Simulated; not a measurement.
# GaBHCl (triplet): PBE0, B3LYP over a scan of the distance Ga2–Cl3, cc-pVDZ, part 2 of 3

Gaussian basis; cc-pVDZ, all electrons in the functionals. Earlier steps stand in the parts before.

## (9) PBE0, 3.822 Å

in.yaml reads:

```yaml
crystal:
  periodic: [false, false, false]
  atoms:
    - {symbol: B, position_ang: [0.000000, -0.227300, 1.598902]}
    - {symbol: Ga, position_ang: [0.000000, 0.213655, -0.258038]}
    - {symbol: Cl, position_ang: [0.000000, -0.125595, -4.064952]}
    - {symbol: H, position_ang: [0.000000, 0.139241, 2.724089]}
basis:
  gaussian: {orbitals: cc-pVDZ}
magnetization: {spin_polarized: true, initial_magnetization: 2}
hamiltonian: {xc: {name: PBE0}}
output: {forces: true, orbitals: {seedname: orbitals}}
```

Started as:

```
> dft run in.yaml --threads 1 --pin off --events-out ev --progress --plain --max-ram 2393MiB
```

Standard output:

```text
Functional definition: PBE0
  name "PBE0"
  cite "Adamo & Barone, J. Chem. Phys. 110, 6158 (1999) doi:10.1063/1.478522"
  cite "Perdew, Burke & Ernzerhof, Phys. Rev. Lett. 77, 3865 (1996) doi:10.1103/PhysRevLett.77.3865"
  parent pbe
  parameter a = 0.25
  parameter kappa = 0.804
  parameter beta = 0.06672455060314922
  exchange = (1 - a)*pbe_x(kappa = kappa, mu = beta*pi^2/3) + a*exact_x
  correlation = pbe_c(beta = beta)
695 factors; integrals over basis functions are off by at most 7.1e-4 eV
mean field evaluation 1: about -65571.4236 eV, gradient 1.9e1 eV
mean field evaluation 2: about -65371.7257 eV, gradient 7.7e1 eV
mean field evaluation 4: about -65574.8609 eV, gradient 5.0e0 eV
mean field evaluation 8: about -65574.8609 eV, gradient 5.0e0 eV
mean field evaluation 16: about -65575.4778 eV, gradient 1.5e-2 eV
mean field evaluation 32: about -65575.1243 eV, gradient 3.9e0 eV
mean field -65575.47776882 eV, -2409.8543593488 hartree, gradient 4.2e-6 eV, S^2 2.255367; 5 other end points of the search recorded, 0 dependent functions left out
the calculation of the forces begins
reference -65575.47779589 eV, -2409.8543603435 hartree; 28, 26 occupied and 36, 38 virtual orbitals, 695 factors
Total energy: -65575.47779589 eV, -2409.8543603435 hartree
Atom 0 at     0.000000    -0.227300     1.598902 Å, force     0.000000    -0.745524     1.633560 eV/Å
Atom 1 at     0.000000     0.213655    -0.258038 Å, force     0.000000     0.499025    -2.897395 eV/Å
Atom 2 at     0.000000    -0.125595    -4.064952 Å, force    -0.000000     0.056135     0.815727 eV/Å
Atom 3 at     0.000000     0.139241     2.724089 Å, force    -0.000000     0.190363     0.448108 eV/Å
Dipole moment:    -0.000000     0.013398     1.217248 e Å
```

It took 9 s on 1 thread of AMD EPYC 7R43, shared host.

From the report: ⟨S²⟩ of the determinant 2.255 (pure triplet: 2.00).

From 2.110 Å: +77.6 kcal/mol.

The fields below are evaluated on a grid from the run's orbitals.

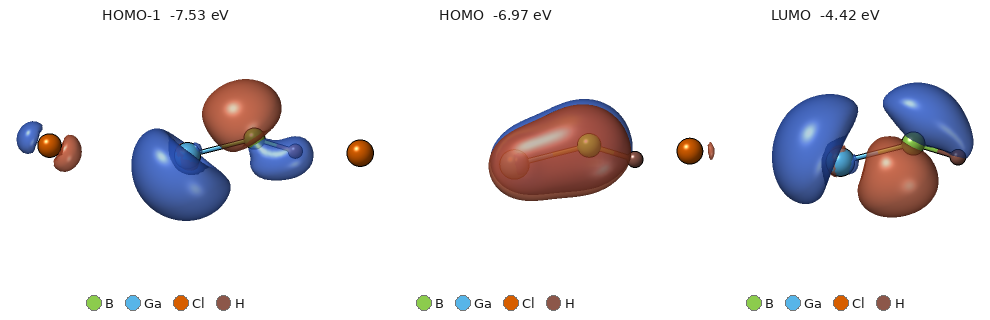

PBE0/cc-pVDZ orbitals (alpha spin) near the gap, drawn at the value that encloses 70 % of each; the two colours are the two signs.

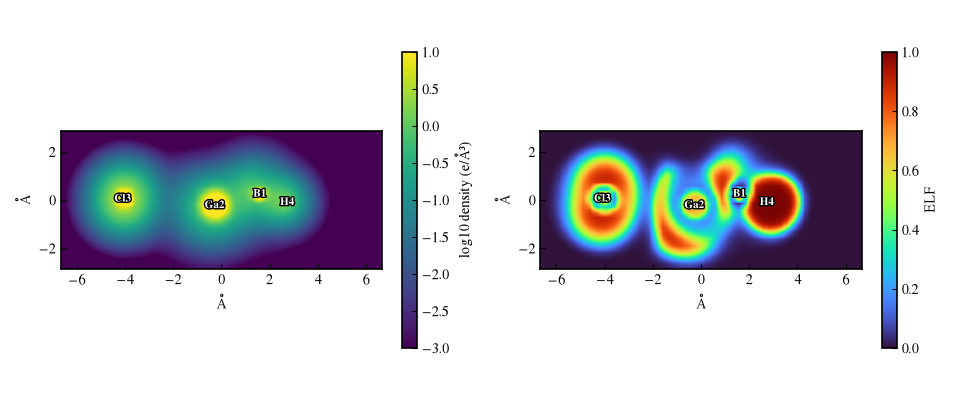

Density (left) and ELF (right) in a plane through or near 4 of the atoms.

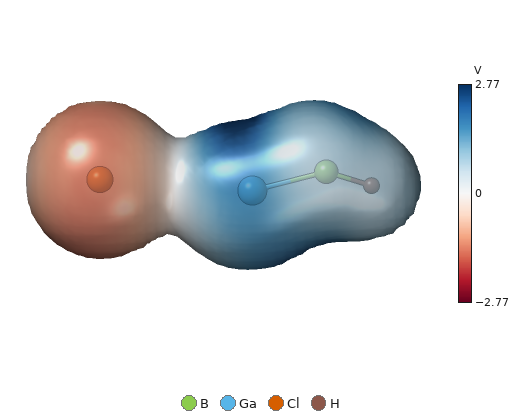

The potential that a unit positive charge feels on the 0.002 e/bohr³ surface, from -1.48 V near Cl3 to 2.77 V near Ga2.

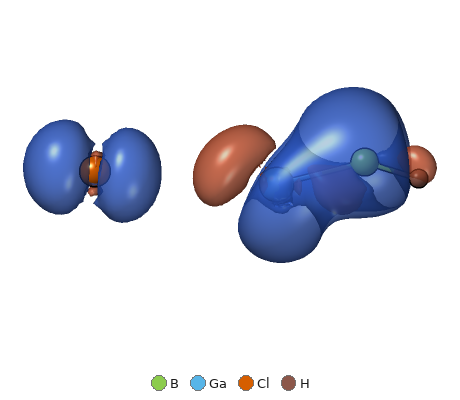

Spin density at ±0.02 e/Å³ (alpha excess blue, beta excess red).

## (10) PBE0, 4.637 Å

in.yaml reads:

```yaml
crystal:
  periodic: [false, false, false]
  atoms:
    - {symbol: B, position_ang: [0.000000, -0.209215, 1.801847]}
    - {symbol: Ga, position_ang: [0.000000, 0.231740, -0.055093]}
    - {symbol: Cl, position_ang: [0.000000, -0.179851, -4.673789]}
    - {symbol: H, position_ang: [0.000000, 0.157326, 2.927034]}
basis:
  gaussian: {orbitals: cc-pVDZ}
magnetization: {spin_polarized: true, initial_magnetization: 2}
hamiltonian: {xc: {name: PBE0}}
output: {orbitals: {seedname: orbitals}}
```

Launched as before.

Standard output, shortened:

```text
Functional definition: PBE0
  name "PBE0"
  cite "Adamo & Barone, J. Chem. Phys. 110, 6158 (1999) doi:10.1063/1.478522"
  cite "Perdew, Burke & Ernzerhof, Phys. Rev. Lett. 77, 3865 (1996) doi:10.1103/PhysRevLett.77.3865"
  parent pbe
[...]
695 factors; integrals over basis functions are off by at most 7.1e-4 eV
[...]
mean field -65575.07905442 eV, -2409.8397068648 hartree, gradient 2.4e-6 eV, S^2 2.349793; 14 other end points of the search recorded, 0 dependent functions left out
reference -65575.07908251 eV, -2409.8397078971 hartree; 28, 26 occupied and 36, 38 virtual orbitals, 695 factors
Total energy: -65575.07908251 eV, -2409.8397078971 hartree
```

It took 46 s on 1 thread of AMD EPYC 7R43, shared host.

From the report: ⟨S²⟩ of the determinant 2.350 (pure triplet: 2.00).

From 2.110 Å: +86.8 kcal/mol.

Orbitals, density, ELF and potential are computed afterwards from the orbital file.

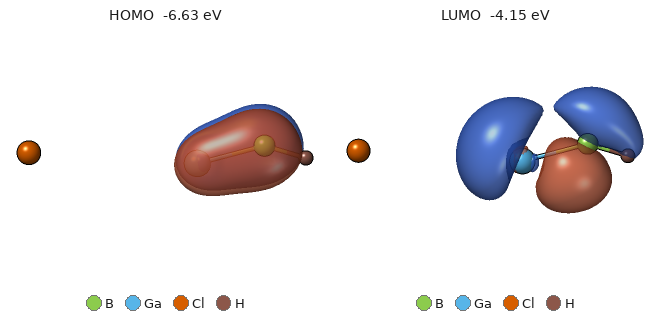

Frontier orbitals at PBE0/cc-pVDZ (alpha spin); each surface holds 70 % of the orbital's density, blue and red mark the sign.

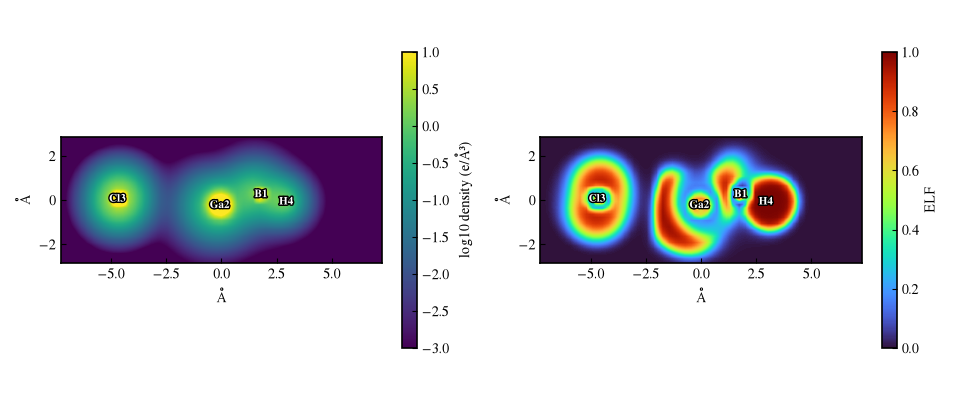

Density (left) and ELF (right) in a plane through or near 4 of the atoms.

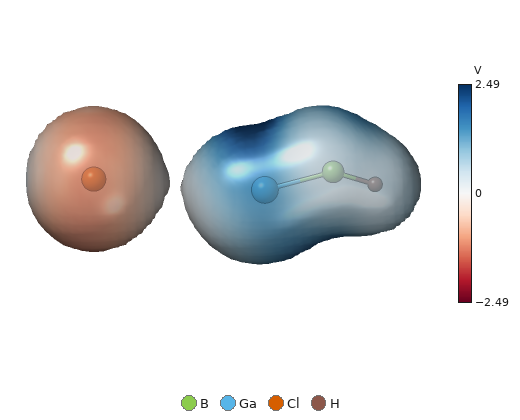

The potential that a unit positive charge feels on the 0.002 e/bohr³ surface, from -1.17 V near Cl3 to 2.49 V near Ga2.

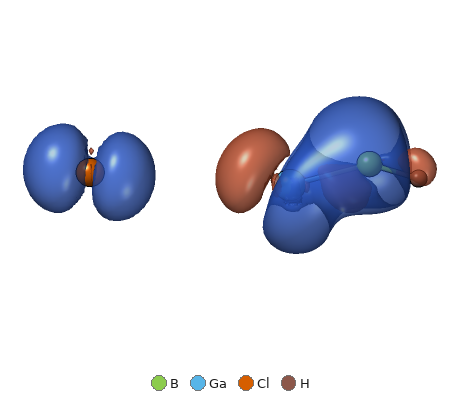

Spin density at ±0.02 e/Å³ (alpha excess blue, beta excess red).

## (11) PBE0, 5.582 Å

in.yaml reads:

```yaml
crystal:
  periodic: [false, false, false]
  atoms:
    - {symbol: B, position_ang: [0.000000, -0.188245, 2.037165]}
    - {symbol: Ga, position_ang: [0.000000, 0.252710, 0.180225]}
    - {symbol: Cl, position_ang: [0.000000, -0.242761, -5.379742]}
    - {symbol: H, position_ang: [0.000000, 0.178296, 3.162352]}
basis:
  gaussian: {orbitals: cc-pVDZ}
magnetization: {spin_polarized: true, initial_magnetization: 2}
hamiltonian: {xc: {name: PBE0}}
output: {orbitals: {seedname: orbitals}}
```

Launched as before.

Standard output, shortened:

```text
Functional definition: PBE0
  name "PBE0"
  cite "Adamo & Barone, J. Chem. Phys. 110, 6158 (1999) doi:10.1063/1.478522"
  cite "Perdew, Burke & Ernzerhof, Phys. Rev. Lett. 77, 3865 (1996) doi:10.1103/PhysRevLett.77.3865"
  parent pbe
[...]
695 factors; integrals over basis functions are off by at most 7.1e-4 eV
[...]
mean field -65574.93515022 eV, -2409.8344184830 hartree, gradient 3.1e-6 eV, S^2 2.402975; 11 other end points of the search recorded, 0 dependent functions left out
reference -65574.93517941 eV, -2409.8344195558 hartree; 28, 26 occupied and 36, 38 virtual orbitals, 695 factors
Total energy: -65574.93517941 eV, -2409.8344195558 hartree
```

Run time: 44 s. Hardware: 1 thread of AMD EPYC 7R43, shared host.

From the report: ⟨S²⟩ of the determinant 2.403 (pure triplet: 2.00).

From 2.110 Å: +90.1 kcal/mol.

## (12) PBE0, 7.230 Å

in.yaml reads:

```yaml
crystal:
  periodic: [false, false, false]
  atoms:
    - {symbol: B, position_ang: [0.000000, -0.151675, 2.447539]}
    - {symbol: Ga, position_ang: [0.000000, 0.289280, 0.590599]}
    - {symbol: Cl, position_ang: [0.000000, -0.352472, -6.610863]}
    - {symbol: H, position_ang: [0.000000, 0.214866, 3.572726]}
basis:
  gaussian: {orbitals: cc-pVDZ}
magnetization: {spin_polarized: true, initial_magnetization: 2}
hamiltonian: {xc: {name: PBE0}}
output: {forces: true, orbitals: {seedname: orbitals}}
```

The command is unchanged.

Standard output:

```text
Functional definition: PBE0
  name "PBE0"
  cite "Adamo & Barone, J. Chem. Phys. 110, 6158 (1999) doi:10.1063/1.478522"
  cite "Perdew, Burke & Ernzerhof, Phys. Rev. Lett. 77, 3865 (1996) doi:10.1103/PhysRevLett.77.3865"
  parent pbe
  parameter a = 0.25
  parameter kappa = 0.804
  parameter beta = 0.06672455060314922
  exchange = (1 - a)*pbe_x(kappa = kappa, mu = beta*pi^2/3) + a*exact_x
  correlation = pbe_c(beta = beta)
695 factors; integrals over basis functions are off by at most 7.1e-4 eV
mean field evaluation 1: about -65568.7787 eV, gradient 2.0e1 eV
mean field evaluation 2: about -65328.7293 eV, gradient 7.1e1 eV
mean field evaluation 4: about -65573.3332 eV, gradient 1.3e1 eV
mean field evaluation 8: about -65569.8765 eV, gradient 1.6e1 eV
mean field evaluation 16: about -65574.6952 eV, gradient 4.1e0 eV
mean field evaluation 32: about -65574.8578 eV, gradient 1.5e-2 eV
mean field evaluation 64: about -65574.8585 eV, gradient 1.0e-8 eV
mean field evaluation 96: about -65574.6398 eV, gradient 4.3e0 eV
mean field evaluation 128: about -65574.8584 eV, gradient 1.3e-3 eV
mean field evaluation 160: about -65573.6966 eV, gradient 6.8e0 eV
mean field evaluation 192: about -65574.2532 eV, gradient 1.5e-3 eV
mean field evaluation 224: about -65574.8575 eV, gradient 2.4e-3 eV
mean field evaluation 256: about -65574.8782 eV, gradient 1.3e-3 eV
mean field evaluation 288: about -65574.7676 eV, gradient 5.8e-1 eV
mean field evaluation 320: about -65574.8248 eV, gradient 4.8e-3 eV
mean field evaluation 352: about -65570.8514 eV, gradient 1.4e1 eV
mean field evaluation 384: about -65574.6863 eV, gradient 3.6e0 eV
mean field evaluation 416: about -65574.8239 eV, gradient 9.1e-5 eV
mean field evaluation 448: about -65574.3491 eV, gradient 2.8e0 eV
mean field evaluation 480: about -65574.8240 eV, gradient 4.1e-3 eV
mean field evaluation 512: about -65574.8760 eV, gradient 7.3e-3 eV
mean field -65574.87823875 eV, -2409.8323270252 hartree, gradient 9.3e-10 eV, S^2 2.446069; 16 other end points of the search recorded, 0 dependent functions left out
the calculation of the forces begins
reference -65574.87827075 eV, -2409.8323282012 hartree; 28, 26 occupied and 36, 38 virtual orbitals, 695 factors
Total energy: -65574.87827075 eV, -2409.8323282012 hartree
Atom 0 at     0.000000    -0.151675     2.447539 Å, force     0.000000    -0.790401     1.809305 eV/Å
Atom 1 at     0.000000     0.289280     0.590599 Å, force     0.000000     0.580038    -2.377125 eV/Å
Atom 2 at     0.000000    -0.352472    -6.610863 Å, force     0.000000     0.000638     0.012011 eV/Å
Atom 3 at     0.000000     0.214866     3.572726 Å, force     0.000000     0.209726     0.555809 eV/Å
Dipole moment:     0.000000    -0.028186     0.629040 e Å
```

It took 2.6 min on 1 thread of AMD EPYC 7R43, shared host.

From the report: ⟨S²⟩ of the determinant 2.446 (pure triplet: 2.00).

From 2.110 Å: +91.4 kcal/mol.

## (13) B3LYP, 1.682 Å

in.yaml reads:

```yaml
crystal:
  periodic: [false, false, false]
  atoms:
    - {symbol: B, position_ang: [0.000000, -0.354325, 2.167341]}
    - {symbol: Ga, position_ang: [0.000000, 0.086630, 0.310401]}
    - {symbol: Cl, position_ang: [0.000000, -0.062669, -1.364960]}
    - {symbol: H, position_ang: [0.000000, 0.012216, 3.292528]}
basis:
  gaussian: {orbitals: cc-pVDZ}
magnetization: {spin_polarized: true, initial_magnetization: 2}
hamiltonian: {xc: {name: B3LYP}}
```

Launched as before.

Standard output, shortened:

```text
Functional definition: B3LYP
  name "B3LYP"
  cite "Stephens, Devlin, Chabalowski & Frisch, J. Phys. Chem. 98, 11623 (1994) doi:10.1021/j100096a001"
  cite "Becke, Phys. Rev. A 38, 3098 (1988) doi:10.1103/PhysRevA.38.3098"
  cite "Lee, Yang & Parr, Phys. Rev. B 37, 785 (1988) doi:10.1103/PhysRevB.37.785"
  cite "Vosko, Wilk & Nusair, Can. J. Phys. 58, 1200 (1980) doi:10.1139/p80-159"
[...]
699 factors; integrals over basis functions are off by at most 1.3e-3 eV
[...]
mean field -65589.01118793 eV, -2410.3517033279 hartree, gradient 4.4e-5 eV, S^2 2.004801; 0 other end points of the search recorded, 0 dependent functions left out
reference -65589.01139875 eV, -2410.3517110756 hartree; 28, 26 occupied and 36, 38 virtual orbitals, 699 factors
Total energy: -65589.01139875 eV, -2410.3517110756 hartree
```

Run time: 3 s. Hardware: 1 thread of AMD EPYC 7R43, shared host.

From the report: ⟨S²⟩ of the determinant 2.005 (pure triplet: 2.00).

## (14) B3LYP, 1.919 Å

in.yaml reads:

```yaml
crystal:
  periodic: [false, false, false]
  atoms:
    - {symbol: B, position_ang: [0.000000, -0.347950, 2.238876]}
    - {symbol: Ga, position_ang: [0.000000, 0.093005, 0.381936]}
    - {symbol: Cl, position_ang: [0.000000, -0.077331, -1.529489]}
    - {symbol: H, position_ang: [0.000000, 0.018591, 3.364063]}
basis:
  gaussian: {orbitals: cc-pVDZ}
magnetization: {spin_polarized: true, initial_magnetization: 2}
hamiltonian: {xc: {name: B3LYP}}
```

Same command.

Standard output, shortened:

```text
Functional definition: B3LYP
  name "B3LYP"
  cite "Stephens, Devlin, Chabalowski & Frisch, J. Phys. Chem. 98, 11623 (1994) doi:10.1021/j100096a001"
  cite "Becke, Phys. Rev. A 38, 3098 (1988) doi:10.1103/PhysRevA.38.3098"
  cite "Lee, Yang & Parr, Phys. Rev. B 37, 785 (1988) doi:10.1103/PhysRevB.37.785"
  cite "Vosko, Wilk & Nusair, Can. J. Phys. 58, 1200 (1980) doi:10.1139/p80-159"
[...]
700 factors; integrals over basis functions are off by at most 6.0e-4 eV
[...]
mean field -65591.99275586 eV, -2410.4612739284 hartree, gradient 3.4e-5 eV, S^2 2.005042; 0 other end points of the search recorded, 0 dependent functions left out
reference -65591.99296719 eV, -2410.4612816944 hartree; 28, 26 occupied and 36, 38 virtual orbitals, 700 factors
Total energy: -65591.99296719 eV, -2410.4612816944 hartree
```

Wall time 3.3 s (1 thread of AMD EPYC 7R43, shared host).

From the report: ⟨S²⟩ of the determinant 2.005 (pure triplet: 2.00).

## (15) B3LYP, 2.110 Å

in.yaml reads:

```yaml
crystal:
  periodic: [false, false, false]
  atoms:
    - {symbol: B, position_ang: [0.000000, -0.342826, 2.296381]}
    - {symbol: Ga, position_ang: [0.000000, 0.098129, 0.439441]}
    - {symbol: Cl, position_ang: [0.000000, -0.089117, -1.661752]}
    - {symbol: H, position_ang: [0.000000, 0.023715, 3.421568]}
basis:
  gaussian: {orbitals: cc-pVDZ}
magnetization: {spin_polarized: true, initial_magnetization: 2}
hamiltonian: {xc: {name: B3LYP}}
```

Same command.

Standard output, shortened:

```text
Functional definition: B3LYP
  name "B3LYP"
  cite "Stephens, Devlin, Chabalowski & Frisch, J. Phys. Chem. 98, 11623 (1994) doi:10.1021/j100096a001"
  cite "Becke, Phys. Rev. A 38, 3098 (1988) doi:10.1103/PhysRevA.38.3098"
  cite "Lee, Yang & Parr, Phys. Rev. B 37, 785 (1988) doi:10.1103/PhysRevB.37.785"
  cite "Vosko, Wilk & Nusair, Can. J. Phys. 58, 1200 (1980) doi:10.1139/p80-159"
[...]
697 factors; integrals over basis functions are off by at most 6.3e-4 eV
[...]
mean field -65592.55705823 eV, -2410.4820116579 hartree, gradient 4.1e-5 eV, S^2 2.005255; 0 other end points of the search recorded, 0 dependent functions left out
reference -65592.55727088 eV, -2410.4820194726 hartree; 28, 26 occupied and 36, 38 virtual orbitals, 697 factors
Total energy: -65592.55727088 eV, -2410.4820194726 hartree
```

Wall time 3.5 s (1 thread of AMD EPYC 7R43, shared host).

From the report: ⟨S²⟩ of the determinant 2.005 (pure triplet: 2.00).

## (16) B3LYP, 2.287 Å

in.yaml reads:

```yaml
crystal:
  periodic: [false, false, false]
  atoms:
    - {symbol: B, position_ang: [0.000000, -0.338052, 2.349951]}
    - {symbol: Ga, position_ang: [0.000000, 0.102903, 0.493011]}
    - {symbol: Cl, position_ang: [0.000000, -0.100097, -1.784962]}
    - {symbol: H, position_ang: [0.000000, 0.028489, 3.475138]}
basis:
  gaussian: {orbitals: cc-pVDZ}
magnetization: {spin_polarized: true, initial_magnetization: 2}
hamiltonian: {xc: {name: B3LYP}}
```

Launched as before.

Standard output, shortened:

```text
Functional definition: B3LYP
  name "B3LYP"
  cite "Stephens, Devlin, Chabalowski & Frisch, J. Phys. Chem. 98, 11623 (1994) doi:10.1021/j100096a001"
  cite "Becke, Phys. Rev. A 38, 3098 (1988) doi:10.1103/PhysRevA.38.3098"
  cite "Lee, Yang & Parr, Phys. Rev. B 37, 785 (1988) doi:10.1103/PhysRevB.37.785"
  cite "Vosko, Wilk & Nusair, Can. J. Phys. 58, 1200 (1980) doi:10.1139/p80-159"
[...]
695 factors; integrals over basis functions are off by at most 6.6e-4 eV
[...]
mean field -65592.45851170 eV, -2410.4783901397 hartree, gradient 5.7e-5 eV, S^2 2.005438; 0 other end points of the search recorded, 0 dependent functions left out
reference -65592.45872474 eV, -2410.4783979690 hartree; 28, 26 occupied and 36, 38 virtual orbitals, 695 factors
Total energy: -65592.45872474 eV, -2410.4783979690 hartree
```

It took 3 s on 1 thread of AMD EPYC 7R43, shared host.

From the report: ⟨S²⟩ of the determinant 2.005 (pure triplet: 2.00).

From 2.110 Å: +2.3 kcal/mol.

## (17) B3LYP, 2.620 Å

in.yaml reads:

```yaml
crystal:
  periodic: [false, false, false]
  atoms:
    - {symbol: B, position_ang: [0.000000, -0.253973, 1.299588]}
    - {symbol: Ga, position_ang: [0.000000, 0.186982, -0.557352]}
    - {symbol: Cl, position_ang: [0.000000, -0.045576, -3.167011]}
    - {symbol: H, position_ang: [0.000000, 0.112568, 2.424775]}
basis:
  gaussian: {orbitals: cc-pVDZ}
magnetization: {spin_polarized: true, initial_magnetization: 2}
hamiltonian: {xc: {name: B3LYP}}
```

Launched as before.

Standard output, shortened:

```text
Functional definition: B3LYP
  name "B3LYP"
  cite "Stephens, Devlin, Chabalowski & Frisch, J. Phys. Chem. 98, 11623 (1994) doi:10.1021/j100096a001"
  cite "Becke, Phys. Rev. A 38, 3098 (1988) doi:10.1103/PhysRevA.38.3098"
  cite "Lee, Yang & Parr, Phys. Rev. B 37, 785 (1988) doi:10.1103/PhysRevB.37.785"
  cite "Vosko, Wilk & Nusair, Can. J. Phys. 58, 1200 (1980) doi:10.1139/p80-159"
[...]
695 factors; integrals over basis functions are off by at most 6.9e-4 eV
[...]
mean field -65591.70143267 eV, -2410.4505679986 hartree, gradient 4.5e-5 eV, S^2 2.005664; 1 other end points of the search recorded, 0 dependent functions left out
reference -65591.70164557 eV, -2410.4505758226 hartree; 28, 26 occupied and 36, 38 virtual orbitals, 695 factors
Total energy: -65591.70164557 eV, -2410.4505758226 hartree
```

Run time: 3.6 s. Hardware: 1 thread of AMD EPYC 7R43, shared host.

From the report: ⟨S²⟩ of the determinant 2.006 (pure triplet: 2.00).

From 2.110 Å: +19.7 kcal/mol.

## (18) B3LYP, 2.947 Å

in.yaml reads:

```yaml
crystal:
  periodic: [false, false, false]
  atoms:
    - {symbol: B, position_ang: [0.000000, -0.246717, 1.381015]}
    - {symbol: Ga, position_ang: [0.000000, 0.194238, -0.475925]}
    - {symbol: Cl, position_ang: [0.000000, -0.067345, -3.411293]}
    - {symbol: H, position_ang: [0.000000, 0.119824, 2.506202]}
basis:
  gaussian: {orbitals: cc-pVDZ}
magnetization: {spin_polarized: true, initial_magnetization: 2}
hamiltonian: {xc: {name: B3LYP}}
```

Same command.

Standard output, shortened:

```text
Functional definition: B3LYP
  name "B3LYP"
  cite "Stephens, Devlin, Chabalowski & Frisch, J. Phys. Chem. 98, 11623 (1994) doi:10.1021/j100096a001"
  cite "Becke, Phys. Rev. A 38, 3098 (1988) doi:10.1103/PhysRevA.38.3098"
  cite "Lee, Yang & Parr, Phys. Rev. B 37, 785 (1988) doi:10.1103/PhysRevB.37.785"
  cite "Vosko, Wilk & Nusair, Can. J. Phys. 58, 1200 (1980) doi:10.1139/p80-159"
[...]
695 factors; integrals over basis functions are off by at most 7.0e-4 eV
[...]
mean field -65590.86084638 eV, -2410.4196770220 hartree, gradient 4.2e-5 eV, S^2 2.007095; 2 other end points of the search recorded, 0 dependent functions left out
reference -65590.86106407 eV, -2410.4196850222 hartree; 28, 26 occupied and 36, 38 virtual orbitals, 695 factors
Total energy: -65590.86106407 eV, -2410.4196850222 hartree
```

It took 5.5 s on 1 thread of AMD EPYC 7R43, shared host.

From the report: ⟨S²⟩ of the determinant 2.007 (pure triplet: 2.00).

From 2.110 Å: +39.1 kcal/mol.

## (19) B3LYP, 3.369 Å

in.yaml reads:

```yaml
crystal:
  periodic: [false, false, false]
  atoms:
    - {symbol: B, position_ang: [0.000000, -0.237353, 1.486099]}
    - {symbol: Ga, position_ang: [0.000000, 0.203602, -0.370841]}
    - {symbol: Cl, position_ang: [0.000000, -0.095438, -3.726543]}
    - {symbol: H, position_ang: [0.000000, 0.129188, 2.611286]}
basis:
  gaussian: {orbitals: cc-pVDZ}
magnetization: {spin_polarized: true, initial_magnetization: 2}
hamiltonian: {xc: {name: B3LYP}}
```

Launched as before.

Standard output, shortened:

```text
Functional definition: B3LYP
  name "B3LYP"
  cite "Stephens, Devlin, Chabalowski & Frisch, J. Phys. Chem. 98, 11623 (1994) doi:10.1021/j100096a001"
  cite "Becke, Phys. Rev. A 38, 3098 (1988) doi:10.1103/PhysRevA.38.3098"
  cite "Lee, Yang & Parr, Phys. Rev. B 37, 785 (1988) doi:10.1103/PhysRevB.37.785"
  cite "Vosko, Wilk & Nusair, Can. J. Phys. 58, 1200 (1980) doi:10.1139/p80-159"
[...]
695 factors; integrals over basis functions are off by at most 7.0e-4 eV
[...]
mean field -65590.02740372 eV, -2410.3890485695 hartree, gradient 1.1e-5 eV, S^2 2.079829; 4 other end points of the search recorded, 0 dependent functions left out
reference -65590.02763023 eV, -2410.3890568935 hartree; 28, 26 occupied and 36, 38 virtual orbitals, 695 factors
Total energy: -65590.02763023 eV, -2410.3890568935 hartree
```

Run time: 6 s. Hardware: 1 thread of AMD EPYC 7R43, shared host.

From the report: ⟨S²⟩ of the determinant 2.080 (pure triplet: 2.00).

From 2.110 Å: +58.3 kcal/mol.

(Part 2 of 3 ends here.)
